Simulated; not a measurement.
## CH$_{5}$BrSSi: geometry relaxation (part 1 of 2)

System: CH$_{5}$BrSSi.
Method: RKS PBE0-D4/def2-TZVP.

The geometry is a transition state displaced along its imaginary mode. The reaction was set up to form Br2–H4 and to break Si1–Br2 and S3–H4 (atoms counted from 1 in the order of the input); sticks are drawn by distance alone. Figures and captions count atoms from 1; the log counts them from 0 in places.

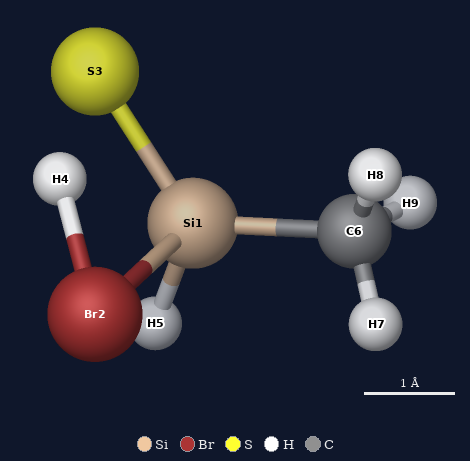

**Figure 1.** The structure as given in the input (ball-and-stick view, seen at a tilt; atoms are numbered from 1 in the order of the input).

**Input file**
```yaml
crystal:
  periodic: [false, false, false]
  atoms:
    - {symbol: Si, position_ang: [-0.467185, 0.376237, -0.309408]}
    - {symbol: Br, position_ang: [0.954010, -0.693022, -2.093765]}
    - {symbol: S, position_ang: [-2.131930, -0.647967, -0.813198]}
    - {symbol: H, position_ang: [-0.727773, -0.958580, -1.824308]}
    - {symbol: H, position_ang: [-0.239702, 1.739131, -0.845626]}
    - {symbol: C, position_ang: [0.499645, 0.086290, 1.240005]}
    - {symbol: H, position_ang: [1.500492, 0.491820, 1.086106]}
    - {symbol: H, position_ang: [0.559032, -0.979983, 1.454917]}
    - {symbol: H, position_ang: [0.053311, 0.586074, 2.105278]}
basis:
  gaussian: {orbitals: def2-TZVP}
hamiltonian: {xc: pbe0, dispersion: d4}
relax: {f_tol: 0.005, max_steps: 200}
```

Machine: 8 threads of Arm Neoverse V1, 23 GiB of memory available, shared host.

Launch command:
```bash
dft run in.yaml --threads 8 --pin off --events-out ev --progress --plain --max-ram 19148MiB
```

**Log**
```
Functional definition: PBE0
  name "PBE0"
  cite "Adamo & Barone, J. Chem. Phys. 110, 6158 (1999) doi:10.1063/1.478522"
  cite "Perdew, Burke & Ernzerhof, Phys. Rev. Lett. 77, 3865 (1996) doi:10.1103/PhysRevLett.77.3865"
  parent pbe
  parameter a = 0.25
  parameter kappa = 0.804
  parameter beta = 0.06672455060314922
  exchange = (1 - a)*pbe_x(kappa = kappa, mu = beta*pi^2/3) + a*exact_x
  correlation = pbe_c(beta = beta)
1352 factors; their error is unknown
mean field evaluation 1: about -89857.3553 eV, gradient 4.9e1 eV
mean field evaluation 2: about -89855.3272 eV, gradient 5.3e1 eV
mean field evaluation 4: about -89862.7792 eV, gradient 2.9e0 eV
mean field evaluation 8: about -89862.7930 eV, gradient 4.4e-2 eV
mean field evaluation 16: about -89863.2781 eV, gradient 2.7e-4 eV
mean field -89863.27813522 eV, -3302.4145599518 hartree, gradient 1.8e-5 eV, S^2 0.000000; 0 other end points of the search recorded, 0 dependent functions left out
the calculation of the forces begins
reference -89863.27816449 eV, -3302.4145610273 hartree; 38, 38 occupied and 145, 145 virtual orbitals, 1352 factors
relax step   1: F+E_penalty+E_count = -89863.49103436 eV  Δ(F+E_penalty+E_count) = +0.000e0 eV  max|allowed force component| = 1.390e0 eV/Å  Δτ_max = 0.0000 Å  (28 SCF iters, accepted)
these checks for a lower state are left out or cut short: starts, cluster_reference, orbital_swaps, neighbouring_geometries, increment
1352 factors; their error is unknown
mean field -89863.61268227 eV, -3302.4268543289 hartree, gradient 1.8e-5 eV, S^2 0.000000; 0 other end points of the search recorded, 0 dependent functions left out
[... from here on the field's lines of each further geometry are left out, up to the last ...]
relax step   2: F+E_penalty+E_count = -89863.82672491 eV  Δ(F+E_penalty+E_count) = -3.357e-1 eV  max|allowed force component| = 2.124e0 eV/Å  Δτ_max = 0.1213 Å  (36 SCF iters, accepted)
relax step   3: F+E_penalty+E_count = -89864.30528683 eV  Δ(F+E_penalty+E_count) = -4.786e-1 eV  max|allowed force component| = 1.494e0 eV/Å  Δτ_max = 0.1942 Å  (35 SCF iters, accepted)
relax step   4: F+E_penalty+E_count = -89864.71009342 eV  Δ(F+E_penalty+E_count) = -4.048e-1 eV  max|allowed force component| = 9.847e-1 eV/Å  Δτ_max = 0.1967 Å  (31 SCF iters, accepted)
relax step   5: F+E_penalty+E_count = -89865.01513700 eV  Δ(F+E_penalty+E_count) = -3.050e-1 eV  max|allowed force component| = 4.493e-1 eV/Å  Δτ_max = 0.2000 Å  (29 SCF iters, accepted)
relax step   6: F+E_penalty+E_count = -89865.12070024 eV  Δ(F+E_penalty+E_count) = -1.056e-1 eV  max|allowed force component| = 4.622e-1 eV/Å  Δτ_max = 0.1974 Å  (29 SCF iters, accepted)
relax step   7: F+E_penalty+E_count = -89865.13640278 eV  Δ(F+E_penalty+E_count) = -1.570e-2 eV  max|allowed force component| = 2.157e-1 eV/Å  Δτ_max = 0.1994 Å  (30 SCF iters, accepted)
relax step   8: F+E_penalty+E_count = -89865.14307869 eV  Δ(F+E_penalty+E_count) = -6.676e-3 eV  max|allowed force component| = 1.034e-1 eV/Å  Δτ_max = 0.0640 Å  (31 SCF iters, accepted)
relax step   9: F+E_penalty+E_count = -89865.15537753 eV  Δ(F+E_penalty+E_count) = -1.230e-2 eV  max|allowed force component| = 8.691e-2 eV/Å  Δτ_max = 0.1305 Å  (29 SCF iters, accepted)
relax step  10: F+E_penalty+E_count = -89865.17430639 eV  Δ(F+E_penalty+E_count) = -1.893e-2 eV  max|allowed force component| = 3.449e-1 eV/Å  Δτ_max = 0.2000 Å  (29 SCF iters, accepted)
relax step  11: F+E_penalty+E_count = -89865.15386139 eV  Δ(F+E_penalty+E_count) = +2.045e-2 eV  max|allowed force component| = 1.350e0 eV/Å  Δτ_max = 0.1982 Å  (29 SCF iters, rejected (line search))
relax step  12: F+E_penalty+E_count = -89865.18895050 eV  Δ(F+E_penalty+E_count) = -1.464e-2 eV  max|allowed force component| = 1.950e-1 eV/Å  Δτ_max = 0.0991 Å  (30 SCF iters, accepted)
relax step  13: F+E_penalty+E_count = -89865.20038153 eV  Δ(F+E_penalty+E_count) = -1.143e-2 eV  max|allowed force component| = 1.874e-1 eV/Å  Δτ_max = 0.1000 Å  (30 SCF iters, accepted)
relax step  14: F+E_penalty+E_count = -89865.20810527 eV  Δ(F+E_penalty+E_count) = -7.724e-3 eV  max|allowed force component| = 1.544e-1 eV/Å  Δτ_max = 0.1500 Å  (29 SCF iters, accepted)
relax step  15: F+E_penalty+E_count = -89865.21254236 eV  Δ(F+E_penalty+E_count) = -4.437e-3 eV  max|allowed force component| = 3.843e-2 eV/Å  Δτ_max = 0.0699 Å  (29 SCF iters, accepted)
relax step  16: F+E_penalty+E_count = -89865.21323808 eV  Δ(F+E_penalty+E_count) = -6.957e-4 eV  max|allowed force component| = 1.700e-2 eV/Å  Δτ_max = 0.0334 Å  (30 SCF iters, accepted)
relax step  17: F+E_penalty+E_count = -89865.21328554 eV  Δ(F+E_penalty+E_count) = -4.746e-5 eV  max|allowed force component| = 6.391e-3 eV/Å  Δτ_max = 0.0062 Å  (30 SCF iters, accepted)
the calculation of the forces begins
reference -89865.00270708 eV, -3302.4779367985 hartree; 38, 38 occupied and 145, 145 virtual orbitals, 1352 factors
relax step  18: F+E_penalty+E_count = -89865.21329054 eV  Δ(F+E_penalty+E_count) = -5.008e-6 eV  max|allowed force component| = 4.008e-3 eV/Å  Δτ_max = 0.0022 Å  (31 SCF iters, accepted)
1352 factors; their error is unknown
mean field evaluation 160: about -89865.0027 eV, gradient 2.0e-3 eV
```

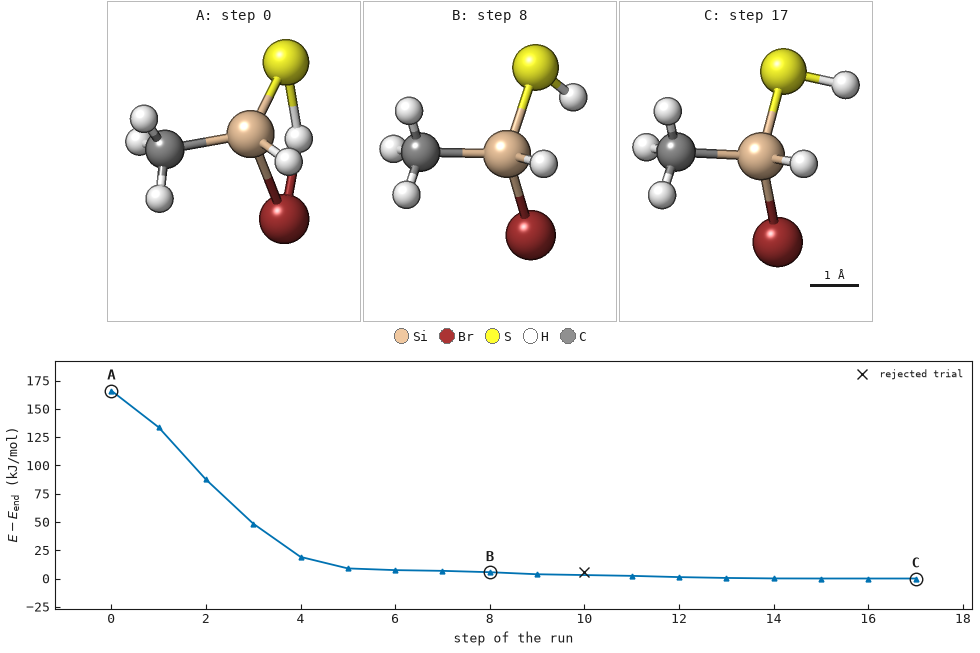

**Figure 2.** Frames of the relaxation (ball-and-stick view, seen at an oblique angle) above the curves, on which the letters mark them (the first geometry is step 0 here and step 1 in the log).

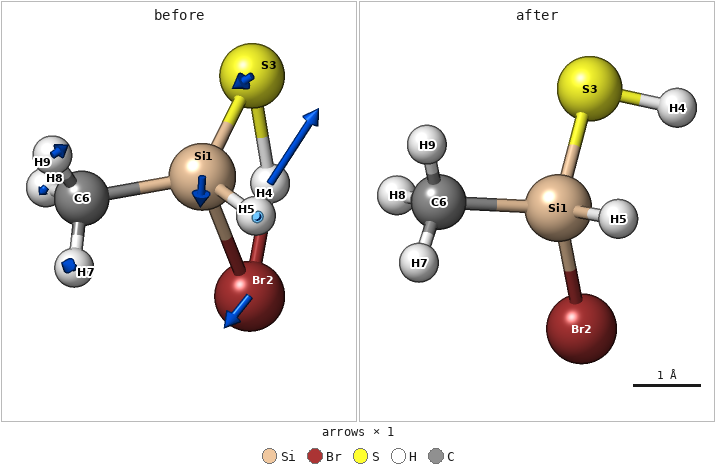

**Figure 3.** Before (left) and after (right) the relaxation, at one scale (ball-and-stick view, seen at an oblique angle). The blue arrows give the displacements, at true length. The largest move after the best rigid fit is that of H4, 1.40 Å. Largest moves by element: H 1.40 Å, Br 0.64 Å, Si 0.53 Å, S 0.41 Å, C 0.06 Å. Distances before and after: Br2–H4 1.724 → 3.607 Å, S3–H4 1.758 → 1.344 Å, Si1–Br2 2.519 → 2.231 Å, Si1–S3 2.018 → 2.128 Å. New bonds form: S3–H4 (1.76 → 1.34 Å). Bonds break: Br2–H4 (1.72 → 3.61 Å). Among the angles that change: Si1–S3–H4 64.8° → 94.4°, Br2–Si1–S3 94.2° → 111.5°, S3–Si1–C6 124.1° → 107.4°. Over 17 geometry steps the energy falls by 166.2 kJ/mol. The largest force component goes from 1.4 to 0.004 eV/Å. The line search rejected the trial step at point 10 (counted from 0) and went back. (Atoms are counted from 1 in the order of the input.)

```
mean field -89865.00267745 eV, -3302.4779357096 hartree, gradient 1.5e-5 eV, S^2 0.000000; 1 other end points of the search recorded, 0 dependent functions left out
the calculation of the forces begins
reference -89865.00270708 eV, -3302.4779367985 hartree; 38, 38 occupied and 145, 145 virtual orbitals, 1352 factors
Total energy: -89865.21332018 eV, -3302.4856766871 hartree
Atom 0 at    -0.034770     0.205185    -0.523238 Å, force     0.000348     0.003794    -0.004008 eV/Å
Atom 1 at     1.564353    -0.526334    -1.896052 Å, force     0.000051    -0.000491     0.000153 eV/Å
Atom 2 at    -1.788605    -0.991116    -0.663842 Å, force    -0.000312    -0.001088     0.000834 eV/Å
Atom 3 at    -2.040311    -0.656230    -1.940466 Å, force     0.000105     0.000194    -0.000023 eV/Å
Atom 4 at    -0.319457     1.589797    -0.964801 Å, force    -0.000110    -0.001848     0.000912 eV/Å
Atom 5 at     0.562143     0.108345     1.229139 Å, force     0.000912    -0.000106     0.001846 eV/Å
Atom 6 at     1.477147     0.692484     1.345788 Å, force    -0.000317    -0.000438     0.000013 eV/Å
Atom 7 at     0.776020    -0.926216     1.504740 Å, force    -0.000636     0.000022    -0.000161 eV/Å
Atom 8 at    -0.196619     0.504086     1.908733 Å, force    -0.000042    -0.000040     0.000434 eV/Å
Dipole moment:    -0.083573     0.182830     0.203071 e Å
```

**Trajectory as extended XYZ (Å, eV, eV/Å), 18 frames, from step=1 to step=18**
```
9
Properties=species:S:1:pos:R:3:forces:R:3 step=1 energy=-89863.49103
Si   -0.4672    0.3762   -0.3094    0.9213   0.1504  -0.3728
Br    0.9540   -0.6930   -2.0938    0.1573   0.1921   0.2965
S    -2.1319   -0.6480   -0.8132    0.4874  -0.4021  -0.7047
H    -0.7278   -0.9586   -1.8243   -1.3895  -0.0030   0.6028
H    -0.2397    1.7391   -0.8456   -0.1754   0.0880   0.1576
C     0.4996    0.0863    1.2400   -0.0625   0.0225   0.0164
H     1.5005    0.4918    1.0861    0.0866  -0.0228   0.0775
H     0.5590   -0.9800    1.4549    0.0442  -0.0498   0.0074
H     0.0533    0.5861    2.1053   -0.0694   0.0247  -0.0808
9
Properties=species:S:1:pos:R:3:forces:R:3 step=2 energy=-89863.82673
Si   -0.3814    0.3957   -0.3585    0.9236   0.0898  -0.4076
Br    0.9142   -0.7589   -2.0697    0.8732   0.5847   0.2735
S    -2.0672   -0.6462   -0.8626    0.3982  -0.4664  -0.7759
H    -0.8297   -1.0197   -1.8215   -2.1236  -0.0235   0.8556
H    -0.2769    1.8274   -0.7712   -0.0379  -0.1851   0.0548
C     0.5212    0.0923    1.2292    0.0031   0.0698   0.0500
H     1.5256    0.5236    1.1571   -0.0798  -0.0518   0.0606
H     0.5958   -0.9779    1.4264    0.0208  -0.0001  -0.0007
H    -0.0016    0.5638    2.0707    0.0224  -0.0174  -0.1103
9
Properties=species:S:1:pos:R:3:forces:R:3 step=3 energy=-89864.30529
Si   -0.2726    0.4083   -0.4230    0.7374   0.4397  -0.2538
Br    0.9125   -0.7963   -2.0322    1.4937   0.8170   0.1151
S    -1.9939   -0.6537   -0.9242   -0.7788  -0.0037   0.1842
H    -1.0096   -1.0883   -1.7957   -1.4228  -0.4339   0.0593
H    -0.3111    1.9162   -0.7015    0.1051  -0.8392  -0.0257
C     0.5468    0.0960    1.2153    0.0727   0.2867   0.2413
H     1.5578    0.5501    1.2353   -0.4907  -0.1836   0.0047
H     0.6321   -0.9776    1.4011    0.0046   0.0678  -0.0113
H    -0.0620    0.5453    2.0248    0.2788  -0.1509  -0.3139
9
Properties=species:S:1:pos:R:3:forces:R:3 step=4 energy=-89864.71009
Si   -0.2036    0.4026   -0.4628    0.2613   0.3536  -0.1953
Br    1.0349   -0.7564   -2.0199    0.5611   0.7631   0.2982
S    -2.0132   -0.6272   -0.9045   -0.4896   0.4774   0.6464
H    -1.1913   -1.1637   -1.7981   -0.3725  -0.5920  -0.4884
H    -0.3076    1.9267   -0.6880    0.1937  -0.9847  -0.1134
C     0.5582    0.0963    1.2084    0.0778   0.3450   0.2993
H     1.5614    0.5727    1.2800   -0.6118  -0.2484  -0.0518
H     0.6597   -0.9774    1.3883    0.0053   0.0829   0.0037
H    -0.0987    0.5263    1.9965    0.3748  -0.1970  -0.3986
```

Run time: the PBE0-D4/def2-TZVP run behind this (9 atoms in its input) needed 41 s on 8 threads of Arm Neoverse V1. The machine was shared, and the program was a development build.
